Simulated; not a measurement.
# NbC (Niobocarbide, Fm-3m): phonons up a ladder of methods, part 3 of 3

Aim: how much do the phonons of NbC (Niobocarbide, Fm-3m) hang on the functional and the potentials, and what does each cost?

DFT PBEsol, scalar-relativistic, plane waves, PAW; PAW set soft_1 (the session's first sound run).

So far, highest optical mode at the zone centre (no LO-TO term) (cm⁻¹): step 4 (phonons at this level, level PBEsol, PAW; PAW set soft 1) 545; step 6 (LDA, PAW; PAW set soft_1, cell volume -1.5 %) 555; step 8 (PBE, PAW; PAW set soft_1, cell volume +2.4 %) 520.

### Step 9. Relaxation at the next level, level PBE+D3(BJ), PAW; PAW set soft 1, dispersion d3bj

PBE is the common GGA; it tends to give cells a little large. A dispersion correction is added, which pulls weakly bound parts together and so changes the cell and the soft modes. The cell is relaxed at this level first, starting from the base cell; the level goes from PBEsol, PAW; PAW set soft_1 to PBE+D3(BJ), PAW; PAW set soft_1. More than one thing changes, so a shift can't be laid on one alone.

This step: DFT PBE+D3(BJ), scalar-relativistic, plane waves, PAW; PAW set soft_1.

input.yaml reads:

```yaml
crystal:
  lattice:
    - [0.0, 2.2248820647, 2.2248820647]
    - [2.2248820647, 0.0, 2.2248820647]
    - [2.2248820647, 2.2248820647, 0.0]
  atoms:
    - { symbol: Nb, position: [0.0, 0.0, 0.0] }
    - { symbol: C, position: [0.5, 0.5, 0.5] }
kpoints:
  mp_grid: { grid: [16, 16, 16] }
hamiltonian:
  xc: pbe
  dispersion: d3bj
  pseudopotentials: { kind: paw, paw: { folder: soft_1 } }
scf:
  occupations: { method: methfessel_paxton, width: 0.2 }
output:
  forces: true
  stress: true
  eigenvalues: true
relax:
  adjacent_minimum: "off"
  f_tol: 0.001
  max_steps: 60
  cell: { stress_tol: 0.01 }
```

Run with:

```
$ dft run input.yaml --threads 4 --pin off --max-ram 16384MiB --backend cpu --events-out ev --progress --plain --runs-dir out
```

Numbers of over 12 decimals in the logs are rounded to 6 here.

Log:

```text
[...]
Crystal: 2 atoms, lattice volume = 22.027 Å³
Basis set: ecut = 420 eV, 411 PW (Γ), exchange–correlation on 48×48×48 points (8 copies of the dense FFT grid, shifted against one another)
Bands: 13, of which v1, the nominal top of the filled ones, is band 9 counted from 1 (8 counted from 0)
Symmetry: 48 space group operations
[...]
k-points: 145 of 4096
[...]
k-point 144: bands = [... 5 lower, 14.4058, 14.6835, 14.6835, 20.6604, 20.6604, 22.4111, 24.4048, 24.6195, ... 4 higher]
--- Relaxed structure (3 steps of the walk, 3 accepted, 1 SCFs on fresh bases) ---
[...]
cell:  # Å, volume = 22.0238 Å³
    - [0, 2.224782, 2.224782]
    - [2.224782, 0, 2.224782]
    - [2.224782, 2.224782, 0]
  atoms:
    - { symbol: Nb, position: [0, 0, 0] }
    - { symbol: C, position: [0.5, 0.5, 0.5] }
[key lines of the parts left out:]
SCF converged after 4 iterations
Free energy (F): -4805.328631 eV
Fermi energy:    19.088306 eV
P = ⅓ Tr σ = -0.0001 GPa (-0.001 kbar)
```

Run time: 3.7 s. Hardware: 4 threads of Arm Neoverse V1, shared host; peak memory 0.35 GiB; 13 s of CPU time.

Little changed from the start: no atom moved by 0.005 Å and no cell edge by 0.1 %.

The volume is 11.01 Å³/atom, -0.0 % against the base level.

### Step 10. Phonons at this level, level PBE+D3(BJ), PAW; PAW set soft 1, dispersion d3bj

Phonons at this level's own cell.

input.yaml, the sections that differ from step 9:

```yaml
crystal:
  lattice:
    - [0.0, 2.2247819683, 2.2247819683]
    - [2.2247819683, 0.0, 2.2247819683]
    - [2.2247819683, 2.2247819683, 0.0]
  atoms:
    - { symbol: Nb, position: [0.0, 0.0, 0.0] }
    - { symbol: C, position: [0.5, 0.5, 0.5] }
output:
  eigenvalues: true
phonons:
  method: dfpt
# kpoints, hamiltonian, scf: as in step 9
# relax: removed
```

Log:

```text
[...]
Crystal: 2 atoms, lattice volume = 22.024 Å³
Basis set: ecut = 420 eV, 411 PW (Γ), exchange–correlation on 48×48×48 points (8 copies of the dense FFT grid, shifted against one another)
Bands: 13, of which v1, the nominal top of the filled ones, is band 9 counted from 1 (8 counted from 0)
Symmetry: 48 space group operations
k-points: 349 of 4096 (irreducible under 8 space group operations, time reversal used)
[...]
ASR residual: 5.452e-5 → 0.000e0 eV/Å²; symmetrization residual: 1.440e-7 eV/Å²
  pairwise dispersion correction: d3bj (s6 = 1.0, s8 = 0.7875, a1 = 0.4289, a2_bohr = 4.4407), with the weights of each atom's references fixed at the reference crystal's, and the forces and stress that the weights' published response gives there kept as a pressure on the atom's counted neighbours (hamiltonian.dispersion)
  ASR residual per site (eV/Å²): 5.45e-5 3.29e-5
  Γ frequencies (cm⁻¹): 0.00 0.00 0.00 545.65 545.65 545.65
[...]
[key lines of the parts left out:]
SCF converged after 9 iterations
Free energy (F): -4805.328631 eV
Fermi energy:    19.088305 eV
```

Elapsed: 9.4 s, on 4 threads; peak memory 0.59 GiB; 35 s of CPU time.

The highest optical mode at the zone centre (no LO-TO term) is 545.6 cm⁻¹, +0.5 cm⁻¹ against the base run, at a volume -0.0 % from the base.

### Step 11. Comparing the runs

Times are for 4 threads of Arm Neoverse V1, shared host. The runs compared:

```csv
no.,level,highest optical mode at the zone centre (no LO-TO term) (cm⁻¹),volume per atom (Å³),time,memory (GiB)
1,"PBEsol, PAW; PAW set soft_1",545.1,11.01,9.4 s,0.59
2,"LDA, PAW; PAW set soft_1",554.5,10.84,9.3 s,0.58
3,"PBE, PAW; PAW set soft_1",520.5,11.28,9.5 s,0.60
4,"PBE+D3(BJ), PAW; PAW set soft_1",545.6,11.01,9.4 s,0.59
```

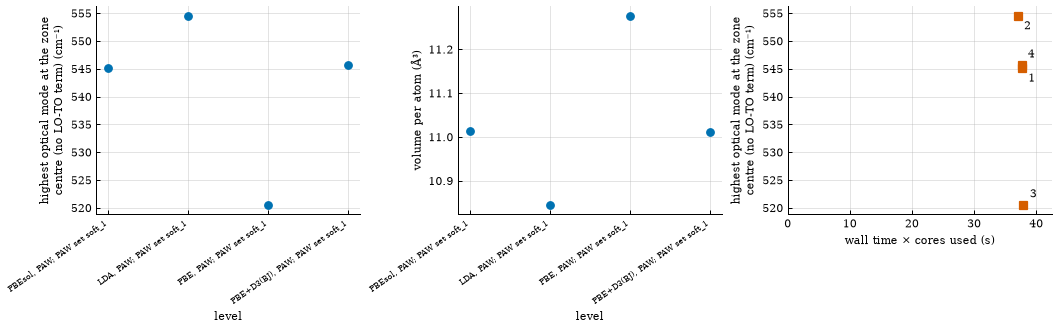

The series as plots; the last panel sets the first result against cost, with the runs numbered as in the table.

### Step 12. The ladder

All rungs together, with their cost.

Cost is the CPU time of the rung's last relaxation and its phonon run. Ladder, by row:

```csv
level,volume (Å³/atom),gap on mesh (eV),highest optical mode at Γ (cm⁻¹),"lowest solved mode, acoustic zeros apart (cm⁻¹)",highest frequency (cm⁻¹),zero-point energy (eV/cell),mean ε∞,core-minutes
"PBEsol, PAW; PAW set soft_1",11.01,0,545.1,545.1,–,–,–,0.8
"LDA, PAW; PAW set soft_1",10.85,0,554.5,554.5,–,–,–,0.9
"PBE, PAW; PAW set soft_1",11.28,0,520.5,520.5,–,–,–,1
"PBE+D3(BJ), PAW; PAW set soft_1",11.01,0,545.6,545.6,–,–,–,0.8
```

### Step 13. Summary of results

```yaml
highest_optical_mode_at_the_zone_centre_no_lo_to_term_pbesol_paw_paw_set_soft_1: 545 cm⁻¹
highest_optical_mode_at_the_zone_centre_no_lo_to_term_lda_paw_paw_set_soft_1: 555 cm⁻¹
highest_optical_mode_at_the_zone_centre_no_lo_to_term_pbe_paw_paw_set_soft_1: 520 cm⁻¹
highest_optical_mode_at_the_zone_centre_no_lo_to_term_pbe_d3_bj_paw_paw_set_soft_1: 546 cm⁻¹
```

**Reading.** Across the rungs the highest optical mode at the zone centre (no LO-TO term) spans 520 cm⁻¹ (PBE, PAW; PAW set soft_1) to 555 cm⁻¹ (LDA, PAW; PAW set soft_1), a spread of 6.2 % of the base value, while the cell spans 10.84 (LDA, PAW; PAW set soft_1) to 11.28 Å³/atom (PBE, PAW; PAW set soft_1). Rung by rung, a larger cell goes with a softer mode, which suggests that volume drives much of the spread. The phonon runs cost from 34 s (LDA, PAW; PAW set soft_1) to 35 s (PBE, PAW; PAW set soft_1) of CPU time. With no gap, or one that is small against the smearing, the frequencies hang on the k mesh and the smearing, most of all near Kohn anomalies. The phonon runs are without spin polarisation, although the cell has an odd electron count. The PAW files were made for PBE and serve the other functionals too. In the phonons the program treats the change of the C6 weights of the dispersion term with coordination only in part. These are harmonic frequencies at zero temperature: anharmonic shifts, linewidths and thermal expansion are left out.

[Logs are printed without paths, hosts, clocks, repeated set-up lines and the standing remarks that a program may print on its own settings, such as how far it seeks lower states.]

[Hosts, paths, dates, database ids (printed as entryN), source tags and the programs' standing remarks are cut or masked in the printed files.]
